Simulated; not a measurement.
## Single-point calculation, with input and output: CuSn₇O₁₆ (part 1 of 2)

System: CuSn₇O₁₆ (defect cell, 24 atoms in the cell).
Method: DFT, PBE, plane waves, PAW, spin-polarised.

The structure derives from a Materials Project entry. Figures and captions count atoms from 1; the log counts them from 0 in places.

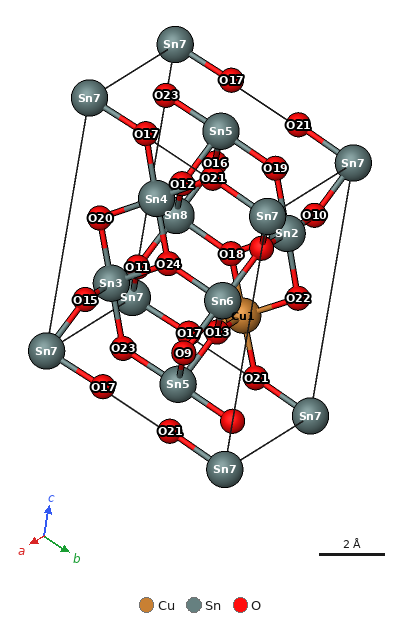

*The input geometry (ball-and-stick view of the cell of the calculation, seen slightly off an axis; atoms are numbered from 1 in the order of the input). An atom can appear more than once, as a periodic image.*

## Input
```yaml
crystal:
  lattice:
    - [4.8271903452, -4.8271903452, 0.0]
    - [4.8271903452, 4.8271903452, 0.0]
    - [-4.8271903452, 0.0, 6.4763045089]
  atoms:
    - { symbol: Cu, position: [0.1249878109, 0.625336408, 0.2502948271], spin: 3.0 }
    - { symbol: Sn, position: [0.3713948637, 0.8717459174, 0.7431095696] }
    - { symbol: Sn, position: [0.6249745333, 0.1253345901, 0.2502891594] }
    - { symbol: Sn, position: [0.8785658431, 0.3789156003, 0.7574550181] }
    - { symbol: Sn, position: [0.4998382731, 0.5001888614, 4.0898e-06] }
    - { symbol: Sn, position: [0.7501207245, 0.7504776634, 0.5005702549] }
    - { symbol: Sn, position: [0.0022691124, 0.0026263169, 0.0048702694] }
    - { symbol: Sn, position: [0.2476626407, 0.2480462247, 0.4956777803] }
    - { symbol: O, position: [0.8190502374, 0.6253280594, 0.2502835091] }
    - { symbol: O, position: [0.0684368515, 0.876717297, 0.7530561479] }
    - { symbol: O, position: [0.320185002, 0.1253295723, 0.250277106] }
    - { symbol: O, position: [0.5656462263, 0.3739362908, 0.7475075935] }
    - { symbol: O, position: [0.4309312433, 0.625324953, 0.2502771594] }
    - { symbol: O, position: [0.6842959543, 0.8767123664, 0.7530538842] }
    - { symbol: O, position: [0.9297589305, 0.125327452, 0.2502762536] }
    - { symbol: O, position: [0.1815350626, 0.3739472476, 0.7475183059] }
    - { symbol: O, position: [0.0059276835, 0.3183801976, 0.0121717629] }
    - { symbol: O, position: [0.2440310597, 0.5564759216, 0.4883871411] }
    - { symbol: O, position: [0.4981232011, 0.8059720252, -0.0034344968] }
    - { symbol: O, position: [0.7518440106, 0.0596780208, 0.5040027779] }
    - { symbol: O, position: [0.0059217946, 0.694182735, 0.0121712834] }
    - { symbol: O, position: [0.2440583572, 0.9323352263, 0.4884139661] }
    - { symbol: O, position: [0.4981347415, 0.1909938354, -0.0034266853] }
    - { symbol: O, position: [0.7518401754, 0.4446939879, 0.5040047001] }
  host:
    lattice:
      - [4.8271903452, 0.0, 0.0]
      - [0.0, 4.8271903452, 0.0]
      - [0.0, 0.0, 3.2381522545]
    atoms:
      - { symbol: Sn, position: [0.5, 0.5, 0.5] }
      - { symbol: Sn, position: [0.0, 0.0, 0.0] }
      - { symbol: O, position: [0.1934234766, 0.8065765234, 0.5] }
      - { symbol: O, position: [0.8065765234, 0.1934234766, 0.5] }
      - { symbol: O, position: [0.3065765234, 0.3065765234, 0.0] }
      - { symbol: O, position: [0.6934234766, 0.6934234766, 0.0] }
basis:
  xc_grid: 2
kpoints:
  mp_grid: { grid: [3, 3, 3], shift: [0.0, 0.0, 0.0] }
hamiltonian:
  xc: pbe
scf:
  occupations: { method: tetrahedron }
output:
  forces: true
  eigenvalues: true
magnetization:
  spin_polarized: true
accuracy: low
```

Machine: 4 threads of Arm Neoverse V1, 24 GiB of memory available, shared host.

Command:
```bash
dft run input.yaml --threads 4 --pin off --max-ram 10240MiB --backend cpu --events-out ev --progress --plain --runs-dir out
```

## The program's output
```
Warning: output.forces, output.stress, relax.cell or npt_langevin: where a Kohn–Sham band that disperses or a degenerate level is filled in part under the method tetrahedron, the forces or the stress that this run publishes need not agree with its energy (scf.occupations.method in the input reference, under Limitations); prefer a smearing scheme for the forces or the stress
Warning: at least one further symmetry operation maps every atom of the structure, as the run holds it, onto an atom to within 2.99e-5 (fractional), and is not used: no operation is sought that the atoms, as the run holds them, miss by more than 2.00e-5, twice crystal.symmetry.tolerance (1.0e-5). The run uses 1 unitary operations. The run imposes no operation that its atoms and lattice do not hold. Figures that only the operations left out would make equal are not made equal, and some can differ by far more than the structure misses those operations by: interpolated phonon frequencies and what the tetrahedron methods give by atom among them (crystal.symmetry.tolerance lists what is known). If the more symmetric structure is meant (of a frozen-density pass: in the run whose state it reads), write the positions to more decimals or symmetrise them. If the atoms are displaced on purpose, the operation is rightly left out
band count auto-derived: 134 (N_el = 213.0; filled up to band 107; 132 by the electrons, moments and atoms)
Engine: dft, aarch64-unknown-linux-gnu
Pseudopotentials: kind: paw
Pseudopotential: Cu, paw, valence charge 19, recommended cutoff 420 eV (normal), Cu.paw
Pseudopotential: Sn, paw, valence charge 14, recommended cutoff 420 eV (normal), Sn.paw
Pseudopotential: O, paw, valence charge 6, recommended cutoff 420 eV (normal), O.paw
Functional definition: PBE
  parameter kappa = 0.804
  parameter beta = 0.06672455060314922
  exchange = pbe_x(kappa = kappa, mu = beta*pi^2/3)
  correlation = pbe_c(beta = beta)
Crystal: 24 atoms, lattice volume = 301.819 Å³
Basis set: ecut = 420 eV, 5921 PW (Γ), exchange–correlation on 96×96×108 points (8 copies of the dense FFT grid, shifted against one another)
Bands: 134, of which v1, the nominal top of the filled ones, is band 107 counted from 1 (106 counted from 0)
Symmetry: 1 space group operations
Space group: P1 (ITA 1), of the structure as read, at distance tolerance 6.7e-5 Å
Magnetic group: BNS 1.1 (UNI 1), of the structure as read, at distance tolerance 6.7e-5 Å
k-points: 14 of 27 (time reversal used)
Non-local potential: Cu, projectors of the file, l = 0: 3, l = 1: 2, l = 2: 3, l = 3: 1
Non-local potential: Sn, projectors of the file, l = 0: 2, l = 1: 2, l = 2: 2, l = 3: 2
Non-local potential: O, projectors of the file, l = 0: 2, l = 1: 2, l = 2: 1
PAW form: soft (Blöchl's): semilocal exchange-correlation on the pseudo side does not see the compensation charge
PAW one-centre angular grid: Cu, 590 points (default); XC on 64 Gauss nodes
PAW one-centre angular grid: Sn, 590 points (default); XC on 64 Gauss nodes
PAW one-centre angular grid: O, 110 points (default); XC on 64 Gauss nodes
Initial density: superposition of atomic densities (chi_scale 0.1, normalization cell, long waves kept (reshape's long-wave potential 0.03 eV rms))
Starting moments: Σ|m| = 3 μB on 1 of 24 sites
Initial wavefunctions: pseudopotential atomic-orbital guess
Functional: x = pbe(κ = 0.804, μ = 0.2195149727645171), c = pbe(β = 0.06672455060314922)
SCF iter   1: F=—  HF=-57868.681130 eV  |F-HF|=—  |Δ(HF+E_count)|=         —  Δρ=7.77e-2 (↑7.77e-2 ↓4.62e-2)  dr2=1.80e1  dr2_m=5.54e0  M=1.649 μB ∫|m|=1.689 μB  β_m=0.30  ethr=3.10e-3  ⟨swp⟩=5.1  Hψ=13668  notcnv=0  defer=207
preconditioner: auto → Kerker (q_TF=auto, 2.574 Å⁻¹)  [metal: no gap  n_scr=84 (ndim 8)  ℏωp=30.6 eV  f_vac=0.000]
spin=Collinear: Kerker preconditioning applied to the charge; magnetization (m = ρ↑ − ρ↓) channel mixes plain (no charge-response kernel on spin).
SCF iter   2: F=—  HF=-57867.710377 eV  |F-HF|=—  |Δ(HF+E_count)|=   9.71e-1  Δρ=7.48e-2 (↑4.48e-2 ↓7.48e-2)  dr2=7.56e0  dr2_m=7.84e0  M=1.174 μB ∫|m|=1.231 μB  β_m=0.30  ethr=3.10e-3  ⟨swp⟩=2.1  Hψ=6203  notcnv=0  defer=525
SCF iter   3: F=—  HF=-57867.476386 eV  |F-HF|=—  |Δ(HF+E_count)|=   2.34e-1  Δρ=5.34e-2 (↑5.34e-2 ↓2.39e-2)  dr2=7.38e0  dr2_m=2.28e0  M=1.000 μB ∫|m|=1.250 μB  β_m=0.30  ethr=3.10e-3  ⟨swp⟩=2.0  Hψ=7006  notcnv=0  defer=525
SCF iter   4: F=—  HF=-57866.821646 eV  |F-HF|=—  |Δ(HF+E_count)|=   6.55e-1  Δρ=2.69e-2 (↑2.69e-2 ↓2.06e-2)  dr2=7.77e-1  dr2_m=1.30e0  M=1.175 μB ∫|m|=1.373 μB  β_m=0.30  ethr=3.10e-3  ⟨swp⟩=2.0  Hψ=4825  notcnv=0  defer=524
SCF iter   5: F=—  HF=-57866.839877 eV  |F-HF|=—  |Δ(HF+E_count)|=   1.82e-2  Δρ=2.13e-2 (↑1.91e-2 ↓2.13e-2)  dr2=2.79e-1  dr2_m=1.04e0  M=1.020 μB ∫|m|=1.220 μB  β_m=0.30  ethr=3.65e-4  ⟨swp⟩=2.0  Hψ=3499  notcnv=0  defer=524
SCF iter   6: F=—  HF=-57866.931813 eV  |F-HF|=—  |Δ(HF+E_count)|=   9.19e-2  Δρ=1.94e-2 (↑1.39e-2 ↓1.94e-2)  dr2=1.47e-1  dr2_m=7.50e-1  M=0.987 μB ∫|m|=1.088 μB  β_m=0.30  ethr=1.31e-4  ⟨swp⟩=2.1  Hψ=5026  notcnv=0  defer=524
SCF iter   7: F=—  HF=-57866.990622 eV  |F-HF|=—  |Δ(HF+E_count)|=   5.88e-2  Δρ=1.38e-2 (↑1.16e-2 ↓1.38e-2)  dr2=5.09e-2  dr2_m=4.34e-1  M=0.971 μB ∫|m|=1.047 μB  β_m=0.30  ethr=6.90e-5  ⟨swp⟩=2.0  Hψ=4132  notcnv=0  defer=524
SCF iter   8: F=—  HF=-57867.039097 eV  |F-HF|=—  |Δ(HF+E_count)|=   4.85e-2  Δρ=1.08e-2 (↑9.87e-3 ↓1.08e-2)  dr2=1.49e-2  dr2_m=2.94e-1  M=0.938 μB ∫|m|=0.998 μB  β_m=0.30  ethr=2.39e-5  ⟨swp⟩=2.0  Hψ=5249  notcnv=0  defer=528
SCF iter   9: F=—  HF=-57867.061225 eV  |F-HF|=—  |Δ(HF+E_count)|=   2.21e-2  Δρ=9.28e-3 (↑9.28e-3 ↓8.60e-3)  dr2=1.32e-2  dr2_m=2.18e-1  M=0.898 μB ∫|m|=0.958 μB  β_m=0.30  ethr=6.98e-6  ⟨swp⟩=2.0  Hψ=4261  notcnv=0  defer=528
Mixer restart at iter 9: flushing history
spin-set hold released at iteration 9 (site moments contracting): the magnetisation degrees of freedom join the quasi-Newton model from the next iteration; the mixer history was flushed
SCF iter  10: F=—  HF=-57867.078950 eV  |F-HF|=—  |Δ(HF+E_count)|=   1.77e-2  Δρ=7.89e-3 (↑7.47e-3 ↓7.89e-3)  dr2=4.87e-3  dr2_m=1.62e-1  M=0.850 μB ∫|m|=0.908 μB  β_m=0.65  ethr=6.19e-6  ⟨swp⟩=2.0  Hψ=4996  notcnv=0  defer=528
SCF iter  11: F=—  HF=-57867.147299 eV  |F-HF|=—  |Δ(HF+E_count)|=   6.83e-2  Δρ=7.98e-3 (↑7.98e-3 ↓2.38e-3)  dr2=2.46e-1  dr2_m=3.12e-2  M=0.734 μB ∫|m|=0.816 μB  β_m=0.61  ethr=2.29e-6  ⟨swp⟩=3.0  Hψ=7935  notcnv=0  defer=528
SCF iter  12: F=—  HF=-57867.146371 eV  |F-HF|=—  |Δ(HF+E_count)|=   9.27e-4  Δρ=6.14e-3 (↑6.14e-3 ↓3.93e-3)  dr2=2.15e-1  dr2_m=9.78e-3  M=0.736 μB ∫|m|=0.798 μB  β_m=0.41  ethr=2.29e-6  ⟨swp⟩=3.3  Hψ=8468  notcnv=0  defer=522
SCF iter  13: F=—  HF=-57867.132622 eV  |F-HF|=—  |Δ(HF+E_count)|=   1.37e-2  Δρ=2.68e-3 (↑2.68e-3 ↓1.44e-3)  dr2=3.09e-2  dr2_m=4.50e-3  M=0.558 μB ∫|m|=0.634 μB  β_m=0.44  ethr=2.29e-6  ⟨swp⟩=2.5  Hψ=6769  notcnv=0  defer=522
SCF iter  14: F=—  HF=-57867.132453 eV  |F-HF|=—  |Δ(HF+E_count)|=   1.69e-4  Δρ=1.99e-3 (↑1.99e-3 ↓1.24e-3)  dr2=1.67e-2  dr2_m=3.29e-3  M=0.520 μB ∫|m|=0.596 μB  β_m=0.72  ethr=2.29e-6  ⟨swp⟩=2.0  Hψ=4788  notcnv=0  defer=522
SCF iter  15: F=—  HF=-57867.135016 eV  |F-HF|=—  |Δ(HF+E_count)|=   2.56e-3  Δρ=8.07e-4 (↑8.07e-4 ↓5.75e-4)  dr2=2.48e-3  dr2_m=9.58e-4  M=0.372 μB ∫|m|=0.464 μB  β_m=0.86  ethr=2.29e-6  ⟨swp⟩=2.1  Hψ=5880  notcnv=0  defer=522
SCF iter  16: F=—  HF=-57867.135506 eV  |F-HF|=—  |Δ(HF+E_count)|=   4.90e-4  Δρ=4.47e-4 (↑4.47e-4 ↓3.46e-4)  dr2=1.58e-3  dr2_m=8.01e-5  M=0.325 μB ∫|m|=0.430 μB  β_m=0.87  ethr=1.16e-6  ⟨swp⟩=2.0  Hψ=6012  notcnv=0  defer=526
SCF iter  17: F=—  HF=-57867.135245 eV  |F-HF|=—  |Δ(HF+E_count)|=   2.62e-4  Δρ=2.41e-4 (↑2.41e-4 ↓1.07e-4)  dr2=4.11e-4  dr2_m=3.57e-5  M=0.323 μB ∫|m|=0.426 μB  β_m=0.76  ethr=7.40e-7  ⟨swp⟩=2.0  Hψ=4693  notcnv=0  defer=526
SCF iter  18: F=—  HF=-57867.135142 eV  |F-HF|=—  |Δ(HF+E_count)|=   1.03e-4  Δρ=1.67e-4 (↑1.67e-4 ↓1.33e-4)  dr2=2.58e-4  dr2_m=8.38e-6  M=0.330 μB ∫|m|=0.430 μB  β_m=0.85  ethr=1.93e-7  ⟨swp⟩=2.0  Hψ=4427  notcnv=0  defer=526
SCF iter  19: F=—  HF=-57867.135085 eV  |F-HF|=—  |Δ(HF+E_count)|=   5.67e-5  Δρ=3.58e-5 (↑3.58e-5 ↓3.32e-5)  dr2=1.76e-5  dr2_m=5.97e-7  M=0.343 μB ∫|m|=0.438 μB  β_m=0.82  ethr=1.21e-7  ⟨swp⟩=2.0  Hψ=4420  notcnv=0  defer=526
SCF iter  20: F=—  HF=-57867.134982 eV  |F-HF|=—  |Δ(HF+E_count)|=   1.03e-4  Δρ=6.58e-5 (↑6.58e-5 ↓4.33e-5)  dr2=2.86e-5  dr2_m=7.38e-7  M=0.345 μB ∫|m|=0.440 μB  β_m=0.82  ethr=8.26e-9  ⟨swp⟩=2.0  Hψ=5154  notcnv=0  defer=526
SCF iter  21: F=—  HF=-57867.134973 eV  |F-HF|=—  |Δ(HF+E_count)|=   9.44e-6  Δρ=4.11e-5 (↑4.11e-5 ↓2.23e-5)  dr2=9.59e-6  dr2_m=5.34e-7  M=0.346 μB ∫|m|=0.441 μB  β_m=0.91  ethr=8.26e-9  ⟨swp⟩=2.0  Hψ=4707  notcnv=0  defer=526
SCF iter  22: F=—  HF=-57867.134959 eV  |F-HF|=—  |Δ(HF+E_count)|=   1.37e-5  Δρ=2.04e-5 (↑2.02e-5 ↓2.04e-5)  dr2=3.72e-6  dr2_m=1.95e-7  M=0.346 μB ∫|m|=0.442 μB  β_m=0.76  ethr=4.50e-9  ⟨swp⟩=2.0  Hψ=4675  notcnv=0  defer=526
SCF iter  23: F=—  HF=-57867.134960 eV  |F-HF|=—  |Δ(HF+E_count)|=   1.13e-6  Δρ=1.02e-5 (↑8.90e-6 ↓1.02e-5)  dr2=1.01e-6  dr2_m=1.21e-8  M=0.347 μB ∫|m|=0.442 μB  β_m=0.88  ethr=1.75e-9  ⟨swp⟩=2.0  Hψ=4580  notcnv=0  defer=526
SCF iter  24: F=—  HF=-57867.134961 eV  |F-HF|=—  |Δ(HF+E_count)|=   7.60e-7  Δρ=3.97e-6 (↑3.97e-6 ↓3.95e-6)  dr2=1.70e-7  dr2_m=7.71e-9  M=0.347 μB ∫|m|=0.443 μB  β_m=0.94  ethr=4.73e-10  ⟨swp⟩=2.0  Hψ=4441  notcnv=0  defer=526
SCF iter  25: F=—  HF=-57867.134959 eV  |F-HF|=—  |Δ(HF+E_count)|=   1.39e-6  Δρ=5.88e-6 (↑5.88e-6 ↓2.92e-6)  dr2=2.15e-7  dr2_m=1.18e-8  M=0.348 μB ∫|m|=0.443 μB  β_m=0.74  ethr=4.69e-11  ⟨swp⟩=9.8  Hψ=16755  notcnv=0
iter 26 did not close the SCF: its close was put off for a magnetic moment that had not settled (scf_convergence_deferred on its scf_iter line)
SCF iter  26: F=-57867.134961 eV  HF=-57867.134961 eV  |F-HF|=1.98e-8  |Δ(HF+E_count)|=   1.24e-6  Δρ=1.17e-6 (↑1.17e-6 ↓1.06e-6)  dr2=2.34e-8  dr2_m=9.18e-10  M=0.347 μB ∫|m|=0.443 μB  β_m=0.75  ethr=4.69e-11  ⟨swp⟩=2.1  Hψ=10903  notcnv=0
iter 27 did not close the SCF: its close was put off for a magnetic moment that had not settled (scf_convergence_deferred on its scf_iter line)
SCF iter  27: F=-57867.134961 eV  HF=-57867.134961 eV  |F-HF|=8.75e-9  |Δ(HF+E_count)|=   5.51e-7  Δρ=9.49e-7 (↑8.19e-7 ↓9.49e-7)  dr2=1.12e-8  dr2_m=4.35e-10  M=0.347 μB ∫|m|=0.443 μB  β_m=0.69  ethr=1.10e-11  ⟨swp⟩=1.8  Hψ=8901  notcnv=0
SCF iter  28: F=-57867.134961 eV  HF=-57867.134961 eV  |F-HF|=5.91e-9  |Δ(HF+E_count)|=   2.01e-7  Δρ=7.71e-7 (↑7.71e-7 ↓6.63e-7)  dr2=6.36e-9  dr2_m=2.24e-10  M=0.347 μB ∫|m|=0.443 μB  ethr=5.25e-12  ⟨swp⟩=1.0  Hψ=9082  notcnv=0
SCF 1 converged in 28 iterations: F = -57867.134961 eV  dr2 = 6.36e-9
  greatest PAW one-centre occupation: 1.000 electrons in one spin orbital (limit 2), on the Cu atom at site 0 (counted from 0), in its partial waves of l = 0
```

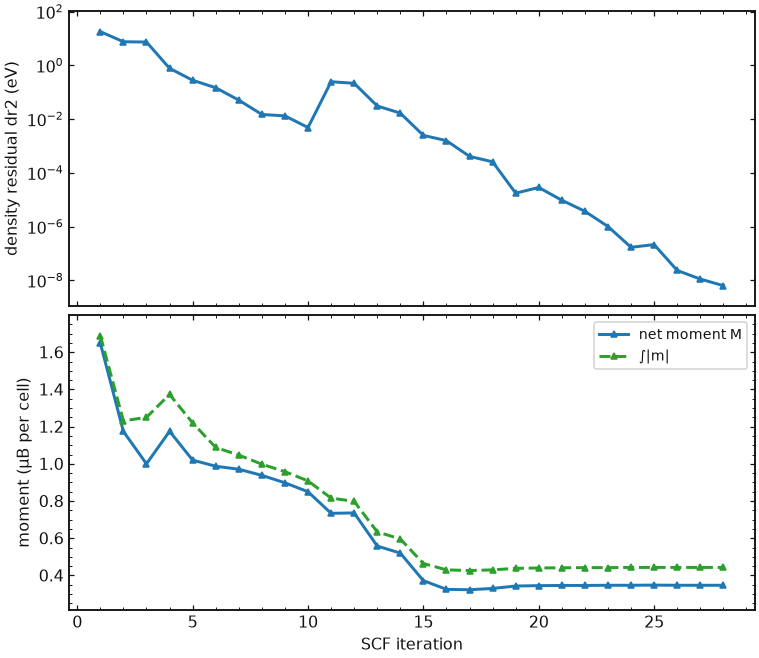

*Convergence of the self-consistent field: density residual dr2 and magnetic moment against the SCF iteration.*

The residual comes down, with one marked jump up, by a factor of about 50, at step 11. The net moment goes from 1.6 to 0.3 μB per cell.

Timing: the run behind this (24 atoms in its input) took 2.1 min on 4 threads of Arm Neoverse V1. The machine was shared with other jobs. The program was a development build.
